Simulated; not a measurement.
BN

Input

```
crystal:
  lattice:
    - [0.0, 2.9877939815, 2.360132981]
    - [1.134926685, 0.0, 2.360132981]
    - [1.134926685, 2.9877939815, 0.0]
  atoms:
    - { symbol: B, position: [0.0002266863, 0.0002266863, 0.9997733137] }
    - { symbol: "N", position: [0.6664733037, 0.6664733037, 0.3335266963] }
basis:
  ecutwfc: 520.0
kpoints:
  mp_grid: { grid: [12, 12, 12] }
hamiltonian:
  xc: lda
  pseudopotentials: { kind: paw, paw: { folder: soft_1 } }
  dispersion: d3bj
scf:
  occupations: { method: gaussian, width: 0.05 }
output:
  forces: true
  stress: true
  eigenvalues: true
  write_density: true
  write_potential: true
  elf: true
  volumetric_format: npy
relax:
  adjacent_minimum: "off"
  f_tol: 0.01
  max_steps: 30
```

Run with:

```sh
dft run input.yaml --threads 1 --pin off --max-ram 2048MiB --backend cpu --events-out ev --progress --plain --runs-dir out
```

Below, planes, directions and counts refer to the conventional cell (a = 2.27 Å, b = 5.98 Å, c = 4.72 Å, α = 90.00°, β = 90.00°, γ = 90.00°).

The fields are those of the relaxed geometry.

Space group Fmm2; a structure from a database of computed crystals, not necessarily the ambient phase; changed on purpose from its base cell (strain +e along x and -e along y -0.0367, strain +e along z and -e/2 along x and y +0.1000); PAW files of the earlier set (soft_1).

These are results of DFT LDA+D3(BJ), scalar-relativistic, plane waves, PAW, not measurements.

Question: Predict the valence pseudo-density and electron localisation function between the atoms.

Answer: B–N (1.40 Å): ρ is about 2 e/Å³ halfway; the ELF peaks at about 0.90 between the atoms; a polar covalent bond.
B–N (1.53 Å): the density is about 1.5 e/Å³ at the midpoint; the ELF peaks at about 0.90 between the atoms (a shared but strongly polarised pair).

Question: Metal or insulator at this level of theory?

Answer: It is gapped, with a Kohn–Sham gap of 1.5 eV on the k-point mesh (the band edges may lie off the mesh, which would make the gap smaller).

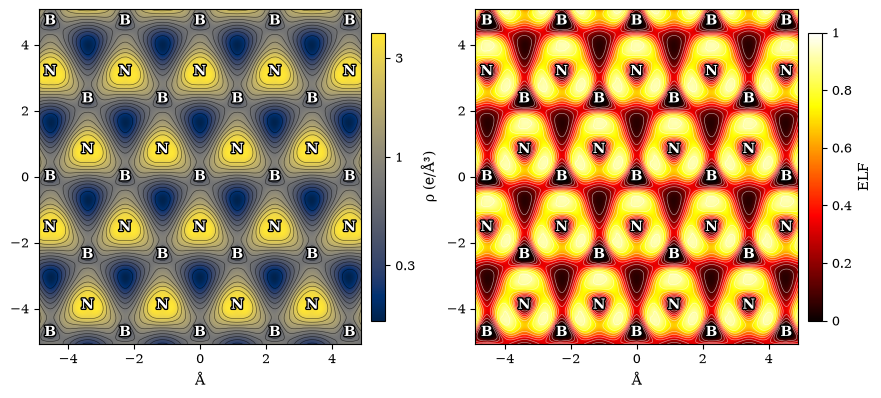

Computed valence pseudo-density and electron localisation function on the (010) plane of the conventional cell, in this order. 

Core electrons are frozen (PAW), and the valence fields are smoothed inside the atomic spheres.

Cost: the LDA+D3(BJ) relaxation behind this (2 atoms in its input) took 15 s (wall time) on one thread of Intel Xeon 6975P-C (Granite Rapids), with a peak memory of 0.43 GiB. The host was shared, and the program was a development build.
